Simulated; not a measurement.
**EuAl4Si2Rh: parallel and opposed starts**

Does EuAl4Si2Rh prefer parallel or opposed moments?

Main program and level: unnamed code; PBEsol with U = 6 eV on Eu f; plane-wave spin-polarised DFT, collinear, default PAW files, self-consistent single point.

### 1. Starting point

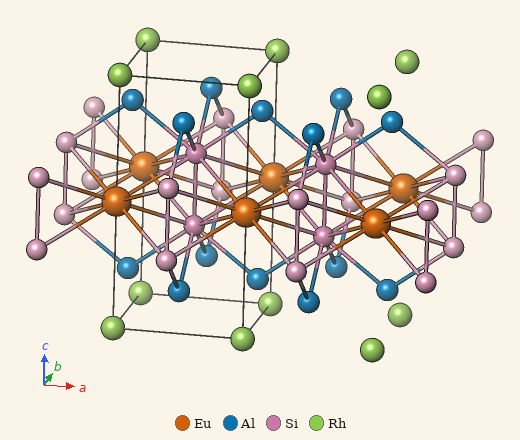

The starting structure, seen slightly off an axis (europium orange, aluminium blue, silicon pink, rhodium green). 2×1×1 cells are drawn. Some periodic images of atoms are drawn too.

### 2. Run 1 (ferro +)

The density is converged from the given moments; the state reached depends on that start.

All moments start parallel, the simplest order.

Contents of input.yaml:

```yaml
crystal:
  lattice:
    - [4.176, 0.0, 0.0]
    - [0.0, 4.176, 0.0]
    - [0.0, 0.0, 8.289]
  atoms:
    - { symbol: Eu, position: [0.0, 0.0, 0.5], spin: 7.0 }
    - { symbol: Al, position: [0.0, 0.5, 0.168] }
    - { symbol: Al, position: [0.5, 0.0, 0.168] }
    - { symbol: Al, position: [0.0, 0.5, 0.832] }
    - { symbol: Al, position: [0.5, 0.0, 0.832] }
    - { symbol: Si, position: [0.5, 0.5, 0.3574] }
    - { symbol: Si, position: [0.5, 0.5, 0.6426] }
    - { symbol: Rh, position: [0.0, 0.0, 0.0] }
magnetization:
  spin_polarized: true
kpoints:
  mp_grid: { grid: [8, 8, 4] }
hamiltonian:
  xc: pbesol
  hubbard:
    sites: [{ species: Eu, l: f, u_eff: 6.0 }]
    projectors: ortho-atomic
scf:
  occupations: { method: fermi_dirac, width: 0.05 }
  lower_state_search: "off"
checkpoint:
  write: ground.run
  compress: false
  write_wavefunctions: false
  write_every: 100000
```

On the command line:

```console
dft run input.yaml --threads 8 --pin off --max-ram 15360MiB --backend cpu --events-out ev --progress --plain --runs-dir out
```

Numbers of over 12 decimals in the logs are rounded to 6 here.

Output:

```text
Engine: dft, x86_64-unknown-linux-gnu
Pseudopotentials: kind: paw
Pseudopotential: Eu, paw, valence charge 17, recommended cutoff 420 eV (normal), Eu.paw
Pseudopotential: Al, paw, valence charge 3, recommended cutoff 420 eV (normal), Al.paw
Pseudopotential: Si, paw, valence charge 4, recommended cutoff 420 eV (normal), Si.paw
Pseudopotential: Rh, paw, valence charge 17, recommended cutoff 420 eV (normal), Rh.paw
Functional definition: PBEsol
  exchange = pbesol_x
  correlation = pbesol_c
Crystal: 8 atoms, lattice volume = 144.552 Å³
Basis set: ecut = 420 eV, 2779 PW (Γ)
Bands: 39, of which v1, the nominal top of the filled ones, is band 27 counted from 1 (26 counted from 0)
Symmetry: 16 space group operations
Space group: P4/mmm (ITA 123), of the structure as read, at distance tolerance 5.2e-5 Å
Magnetic group: BNS 123.339 (UNI 999), of the structure as read, at distance tolerance 5.2e-5 Å
k-points: 45 of 256
Non-local potential: Eu, projectors of the file, l = 0: 3, l = 1: 2, l = 2: 2, l = 3: 3
Non-local potential: Al, projectors of the file, l = 0: 2, l = 1: 2, l = 2: 1
Non-local potential: Si, projectors of the file, l = 0: 2, l = 1: 2, l = 2: 2
Non-local potential: Rh, projectors of the file, l = 0: 3, l = 1: 2, l = 2: 2, l = 3: 1
PAW form: soft (Blöchl's): semilocal exchange-correlation on the pseudo side does not see the compensation charge
PAW frozen core: Eu, regenerated for the run's functional, and the local potential with it (the file was generated under x = pbe(κ = 0.804, μ = 0.219515), c = pbe(β = 0.066725))
PAW frozen core: Al, regenerated for the run's functional, and the local potential with it (the file was generated under x = pbe(κ = 0.804, μ = 0.219515), c = pbe(β = 0.066725))
PAW frozen core: Si, regenerated for the run's functional, and the local potential with it (the file was generated under x = pbe(κ = 0.804, μ = 0.219515), c = pbe(β = 0.066725))
PAW frozen core: Rh, regenerated for the run's functional, and the local potential with it (the file was generated under x = pbe(κ = 0.804, μ = 0.219515), c = pbe(β = 0.066725))
PAW one-centre angular grid: Eu, 590 points (default); XC on 64 Gauss nodes
PAW one-centre angular grid: Al, 110 points (default); XC on 64 Gauss nodes
PAW one-centre angular grid: Si, 110 points (default); XC on 64 Gauss nodes
PAW one-centre angular grid: Rh, 590 points (default); XC on 64 Gauss nodes
Initial density: superposition of atomic densities (chi_scale 0.1, normalization cell, long waves kept (reshape's long-wave potential 0.42 eV rms))
Starting moments: Σ|m| = 7 μB on 1 of 8 sites
Initial wavefunctions: pseudopotential atomic-orbital guess
Functional: x = pbesol(κ = 0.804, μ = 0.123457), c = pbesol(β = 0.046)
SCF iter   1: F=—  HF=-18353.092969 eV  |F-HF|=—  |Δ(HF+E_count)|=         —  Δρ=1.87e-1 (↑1.87e-1 ↓1.39e-1)  dr2=7.31e1  dr2_m=3.00e1  M=7.616 μB ∫|m|=7.943 μB  β_m=1.00  ethr=3.10e-3  ⟨swp⟩=7.7  Hψ=15842  notcnv=0
preconditioner: auto → Kerker (q_TF=auto, 2.315 Å⁻¹)  [metal: Δε(μ)=0.008 eV  Ē_g=6.545 eV  σ=0.050 eV  W_gap=0.04  n_scr=38 (ndim 8)  ℏωp=19.0 eV  f_vac=0.000  D(μ)=4.53/eV (n_scr^D=38)]
spin=Collinear: Kerker preconditioning applied to the charge; magnetization (m = ρ↑ − ρ↓) channel mixes plain (no charge-response kernel on spin).
SCF iter   2: F=—  HF=-18341.321650 eV  |F-HF|=—  |Δ(HF+E_count)|=    1.18e1  Δρ=3.68e-2 (↑3.68e-2 ↓1.96e-2)  dr2=6.70e0  dr2_m=6.87e-1  M=7.073 μB ∫|m|=7.436 μB  β_m=1.00  ethr=3.10e-3  ⟨swp⟩=4.1  Hψ=9803  notcnv=0  defer=328
SCF iter   3: F=—  HF=-18344.526564 eV  |F-HF|=—  |Δ(HF+E_count)|=    3.20e0  Δρ=1.76e-2 (↑1.76e-2 ↓1.13e-2)  dr2=4.03e0  dr2_m=4.35e-2  M=7.019 μB ∫|m|=7.299 μB  β_m=1.00  ethr=3.10e-3  ⟨swp⟩=3.1  Hψ=6109  notcnv=0  defer=301
SCF iter   4: F=—  HF=-18345.412550 eV  |F-HF|=—  |Δ(HF+E_count)|=   8.86e-1  Δρ=1.92e-2 (↑1.92e-2 ↓3.41e-3)  dr2=4.88e-1  dr2_m=1.10e-1  M=6.968 μB ∫|m|=7.140 μB  β_m=0.30  ethr=3.10e-3  ⟨swp⟩=4.7  Hψ=7861  notcnv=0  defer=313
SCF iter   5: F=—  HF=-18347.435549 eV  |F-HF|=—  |Δ(HF+E_count)|=    2.02e0  Δρ=3.78e-3 (↑3.24e-3 ↓3.78e-3)  dr2=2.30e-1  dr2_m=3.71e-3  M=7.014 μB ∫|m|=7.210 μB  β_m=1.00  ethr=9.03e-4  ⟨swp⟩=3.2  Hψ=6811  notcnv=0  defer=311
SCF iter   6: F=—  HF=-18348.101249 eV  |F-HF|=—  |Δ(HF+E_count)|=   6.66e-1  Δρ=3.42e-3 (↑3.42e-3 ↓1.89e-3)  dr2=2.85e-2  dr2_m=4.40e-3  M=7.006 μB ∫|m|=7.182 μB  β_m=0.30  ethr=4.26e-4  ⟨swp⟩=3.4  Hψ=7156  notcnv=0  defer=313
SCF iter   7: F=—  HF=-18348.466571 eV  |F-HF|=—  |Δ(HF+E_count)|=   3.65e-1  Δρ=1.72e-3 (↑1.17e-3 ↓1.72e-3)  dr2=6.45e-3  dr2_m=8.28e-4  M=7.006 μB ∫|m|=7.183 μB  β_m=1.00  ethr=5.28e-5  ⟨swp⟩=2.1  Hψ=6403  notcnv=0  defer=313
SCF iter   8: F=—  HF=-18348.604577 eV  |F-HF|=—  |Δ(HF+E_count)|=   1.38e-1  Δρ=6.97e-4 (↑4.83e-4 ↓6.97e-4)  dr2=1.54e-3  dr2_m=1.89e-4  M=7.005 μB ∫|m|=7.180 μB  β_m=1.00  ethr=1.19e-5  ⟨swp⟩=2.0  Hψ=5988  notcnv=0  defer=313
SCF iter   9: F=—  HF=-18348.663352 eV  |F-HF|=—  |Δ(HF+E_count)|=   5.88e-2  Δρ=1.27e-3 (↑1.27e-3 ↓1.93e-4)  dr2=1.62e-3  dr2_m=6.43e-4  M=7.003 μB ∫|m|=7.178 μB  β_m=0.30  ethr=2.86e-6  ⟨swp⟩=2.0  Hψ=6312  notcnv=0  defer=313
SCF iter  10: F=—  HF=-18348.689076 eV  |F-HF|=—  |Δ(HF+E_count)|=   2.57e-2  Δρ=2.66e-4 (↑2.27e-4 ↓2.66e-4)  dr2=1.95e-4  dr2_m=3.64e-5  M=7.007 μB ∫|m|=7.183 μB  β_m=0.30  ethr=2.86e-6  ⟨swp⟩=2.0  Hψ=5669  notcnv=0  defer=313
Mixer restart at iter 10: flushing history
spin-set hold released at iteration 10 (settled: charge residual and site-moment steps within their bounds): the magnetisation degrees of freedom join the quasi-Newton model from the next iteration; the mixer history was flushed
SCF iter  11: F=—  HF=-18348.702987 eV  |F-HF|=—  |Δ(HF+E_count)|=   1.39e-2  Δρ=2.97e-4 (↑2.17e-4 ↓2.97e-4)  dr2=2.45e-4  dr2_m=3.71e-5  M=7.007 μB ∫|m|=7.183 μB  β_m=0.65  ethr=3.61e-7  ⟨swp⟩=2.1  Hψ=5384  notcnv=0  defer=312
SCF iter  12: F=—  HF=-18348.717274 eV  |F-HF|=—  |Δ(HF+E_count)|=   1.43e-2  Δρ=7.73e-4 (↑7.73e-4 ↓1.12e-4)  dr2=5.13e-4  dr2_m=2.59e-4  M=7.004 μB ∫|m|=7.179 μB  β_m=0.52  ethr=3.61e-7  ⟨swp⟩=2.5  Hψ=5755  notcnv=0  defer=312
SCF iter  13: F=—  HF=-18348.717085 eV  |F-HF|=—  |Δ(HF+E_count)|=   1.89e-4  Δρ=1.91e-4 (↑1.91e-4 ↓1.13e-4)  dr2=6.18e-6  dr2_m=3.03e-5  M=7.006 μB ∫|m|=7.181 μB  β_m=0.76  ethr=3.61e-7  ⟨swp⟩=2.0  Hψ=4825  notcnv=0  defer=312
SCF iter  14: F=—  HF=-18348.717108 eV  |F-HF|=—  |Δ(HF+E_count)|=   2.24e-5  Δρ=8.03e-5 (↑8.03e-5 ↓1.87e-5)  dr2=5.79e-6  dr2_m=3.01e-6  M=7.006 μB ∫|m|=7.181 μB  β_m=0.88  ethr=1.14e-8  ⟨swp⟩=2.0  Hψ=5369  notcnv=0  defer=312
SCF iter  15: F=—  HF=-18348.717107 eV  |F-HF|=—  |Δ(HF+E_count)|=   3.85e-7  Δρ=1.68e-5 (↑1.66e-5 ↓1.68e-5)  dr2=2.46e-6  dr2_m=8.37e-10  M=7.006 μB ∫|m|=7.181 μB  β_m=0.66  ethr=1.07e-8  ⟨swp⟩=2.0  Hψ=4766  notcnv=0  defer=312
iter 16 met the thresholds in force, and the SCF goes on: an eigenvalue changes by 0.52 meV, over its tolerance of 0.50 meV (output.eigenvalues, Limitations)
SCF iter  16: F=-18348.717107 eV  HF=-18348.717107 eV  |F-HF|=3.39e-9  |Δ(HF+E_count)|=   3.17e-7  Δρ=2.85e-6 (↑2.85e-6 ↓2.74e-6)  dr2=3.55e-8  dr2_m=5.86e-9  M=7.006 μB ∫|m|=7.181 μB  β_m=0.78  ethr=1.85e-10  ⟨swp⟩=14.1  Hψ=18954  notcnv=0
SCF iter  17: F=-18348.717107 eV  HF=-18348.717107 eV  |F-HF|=3.55e-9  |Δ(HF+E_count)|=   1.49e-8  Δρ=9.71e-7 (↑9.71e-7 ↓9.66e-7)  dr2=1.10e-8  dr2_m=1.69e-10  M=7.006 μB ∫|m|=7.181 μB  ethr=6.58e-11  ⟨swp⟩=1.1  Hψ=8721  notcnv=0
SCF 1 converged in 17 iterations: F = -18348.717107 eV  dr2 = 1.10e-8
  greatest PAW one-centre occupation: 1.000 electrons in one spin orbital (limit 2), on the Rh atom at site 7 (counted from 0), in its partial waves of l = 0
SCF converged after 17 iterations
an eigenvalue changed by more than its tolerance at an iteration that met the thresholds in force, so the SCF went on 1 time: the last check found none over its tolerance
Magnetization: 7.0057 μB (30.5028 up, 23.4972 down)
Absolute magnetization: 7.1815 μB (∫|ρ↑−ρ↓|, with the PAW one-centre terms)
Spin contamination: 0.0615 ħ² per cell (⟨S²⟩ above its minimum at these occupations)
Per-site moments (μB) at R_I (Å): [(6.882268, 1.312025), (-0.00432703, 1.035280), (-0.00432703, 1.035280), (-0.00432703, 1.035280), (-0.00432703, 1.035280), (-0.012844, 0.975159), (-0.012844, 0.975159), (-0.00176937, 1.035280)]
Free energy (F): -18348.717107 eV
Harris-Foulkes:  -18348.717107 eV  (|F-HF|=3.55e-9)
Internal energy: -18348.701743 eV  (E = F + TS)
E sigma→0 (E₀):  -18348.709425 eV
Entropy (-TS):   -0.015364 eV (-1.921 meV/atom)
Fermi energy:    10.302697 eV
--- Per-component energies (eV) ---
  E_band       = -213.269163
  E_kinetic    = 1103.951360
  E_local      = -5250.465366  (includes V_loc(G=0)·N_el)
  E_nonlocal   = 928.344146
  E_hartree    = 2119.120233
  E_xc         = -666.683275
  E_vxc        = -694.958214  (∫ρ·V_xc dr)
  E_hubbard    = 0.294429  (on-site DFT+U / exact-exchange correction)
  E_vhub       = -20.189560  (the Hubbard potential's part of the band-sum identity)
  E_paw        = -12630.377898  (= ΣΔE_a)
  E_vpaw       = -518.191295  (= ΣTr[D̂ρ^β])
  E_aug_tail   = 0.000840  (compensation charges beyond the density's cutoff)
  E_ewald      = -3953.888920
  E_core_change = 1.002708  (= ΣΔE_core)
  E_smearing   = -0.015364  (= −TS)
  E_closure    = 0.000000  (closes the sum)
  Σ components = -18348.717107   (vs F -18348.717107, Δ=0.00e0)
Occupation matrices written to <dir>
```

It took 12 s on 8 threads of Intel Xeon at 2.70GHz, shared host; peak memory 1 GiB.

Site moment by atom:

```tsv
atom	site moment (μB)
Eu1	6.88
Al2	0.00
Al3	0.00
Al4	0.00
Al5	0.00
Si6	-0.01
Si7	-0.01
Rh8	0.00
```

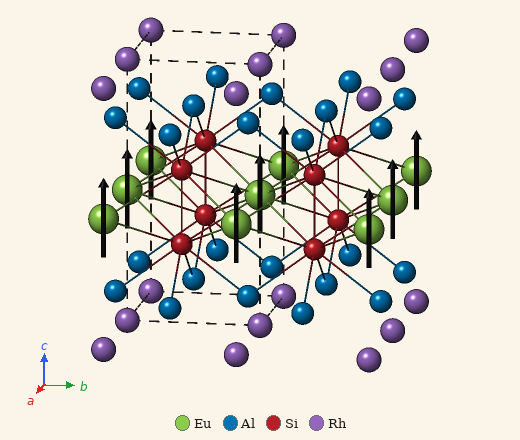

Site moment as arrows, the longest 6.88 μB. Up and down stand for the sign. Arrows give size and sign along the axis of quantisation, drawn up and down the page. 2×2×1 cells are drawn. Some periodic images of atoms are drawn too.

The run ends ferromagnetic, with moments up to 6.88 μB.

### 3. Run 2 (antiferro q=(1/2,1/2,0) +−)

Wavevectors q are in fractions of the reciprocal vectors of the first cell as typed.

Now an order with opposed moments, at the same cutoff and smearing.

The cell is doubled to 16 atoms to hold this order.

input.yaml, the sections that differ from step 2:

```yaml
crystal:
  lattice:
    - [8.352, 0.0, 0.0]
    - [4.176, 4.176, 0.0]
    - [0.0, 0.0, 8.289]
  atoms:
    - { symbol: Eu, position: [0.0, 0.0, 0.5], spin: 7.0 }
    - { symbol: Eu, position: [0.5, 0.0, 0.5], spin: -7.0 }
    - { symbol: Al, position: [0.75, 0.5, 0.168] }
    - { symbol: Al, position: [0.25, 0.5, 0.168] }
    - { symbol: Al, position: [0.25, 0.0, 0.168] }
    - { symbol: Al, position: [0.75, 0.0, 0.168] }
    - { symbol: Al, position: [0.75, 0.5, 0.832] }
    - { symbol: Al, position: [0.25, 0.5, 0.832] }
    - { symbol: Al, position: [0.25, 0.0, 0.832] }
    - { symbol: Al, position: [0.75, 0.0, 0.832] }
    - { symbol: Si, position: [0.0, 0.5, 0.3574] }
    - { symbol: Si, position: [0.5, 0.5, 0.3574] }
    - { symbol: Si, position: [0.0, 0.5, 0.6426] }
    - { symbol: Si, position: [0.5, 0.5, 0.6426] }
    - { symbol: Rh, position: [0.0, 0.0, 0.0] }
    - { symbol: Rh, position: [0.5, 0.0, 0.0] }
kpoints:
  mp_grid: { grid: [4, 8, 4] }
# magnetization, hamiltonian, scf, checkpoint: as in step 2
```

Output:

```text
[...]
Crystal: 16 atoms, lattice volume = 289.103 Å³
Basis set: ecut = 420 eV, 5551 PW (Γ)
Bands: 77, of which v1, the nominal top of the filled ones, is band 54 counted from 1 (53 counted from 0)
Symmetry: 16 space group operations
[...]
k-points: 27 of 128
[...]
Starting moments: Σ|m| = 14 μB on 2 of 16 sites
Starting magnetic order: antiferromagnet; a translation exchanges its spin sublattices: spin-degenerate at every k-point
[...]
SCF iter   1: F=—  HF=-36706.314964 eV  |F-HF|=—  |Δ(HF+E_count)|=         —  Δρ=1.65e-1 (↑1.65e-1 ↓1.65e-1)  dr2=1.49e2  dr2_m=6.00e1  M=0.000 μB ∫|m|=15.744 μB  β_m=1.00  ethr=3.10e-3  ⟨swp⟩=6.3  Hψ=8946  notcnv=0  defer=42
[...]
SCF iter  17: F=-36697.432161 eV  HF=-36697.432161 eV  |F-HF|=7.67e-9  |Δ(HF+E_count)|=   1.78e-8  Δρ=7.60e-7 (↑7.60e-7 ↓7.60e-7)  dr2=1.17e-8  dr2_m=2.31e-10  M=0.000 μB ∫|m|=14.323 μB  ethr=9.26e-11  ⟨swp⟩=19.8  Hψ=13484  notcnv=0
SCF 1 converged in 17 iterations: F = -36697.432161 eV  dr2 = 1.17e-8
[...]
SCF converged after 17 iterations
Magnetization: 0.0000 μB (54.0000 up, 54.0000 down)
Absolute magnetization: 14.3239 μB (∫|ρ↑−ρ↓|, with the PAW one-centre terms)
[...]
Per-site moments (μB) at R_I (Å): [(6.882889, 1.312025), (-6.882889, 1.312025), (2.570947417878569e-16, 1.035280), (5.276119756885296e-17, 1.035280), (2.1925148975697724e-16, 1.035280), (6.18424859774572e-17, 1.035280), (-1.196980400332013e-17, 1.035280), (2.243200244193295e-16, 1.035280), (1.9143678314573486e-16, 1.035280), (-5.1807185725692165e-17, 1.035280), (-9.272566219106438e-17, 0.975159), (-9.622355554468452e-17, 0.975159), (-2.492173283272597e-16, 0.975159), (2.1098021135125384e-16, 0.975159), (-0.00907477, 1.035280), (0.00907477, 1.035280)]
Free energy (F): -36697.432161 eV
[...]
Internal energy: -36697.401574 eV  (E = F + TS)
E sigma→0 (E₀):  -36697.416868 eV
Entropy (-TS):   -0.030587 eV (-1.912 meV/atom)
Fermi energy:    10.306060 eV
[...]
Occupation matrices written to <dir>
```

It took 15 s on 8 threads; peak memory 2.1 GiB.

[end of part 1 of 2]

[Logs and program files are shortened in this print: banners, set-up blocks, solver, clock and traceback lines can be left out without a mark of their own.]

[Logs are printed without paths, hosts, clocks, repeated set-up lines and the standing remarks that a program may print on its own settings, such as how far it seeks lower states.]

[Hosts, paths, dates, database ids (printed as entryN), source tags and the programs' standing remarks are cut or masked in the printed files.]

[Where a cell is said to come from a database of computed structures, the database is the Materials Project.]
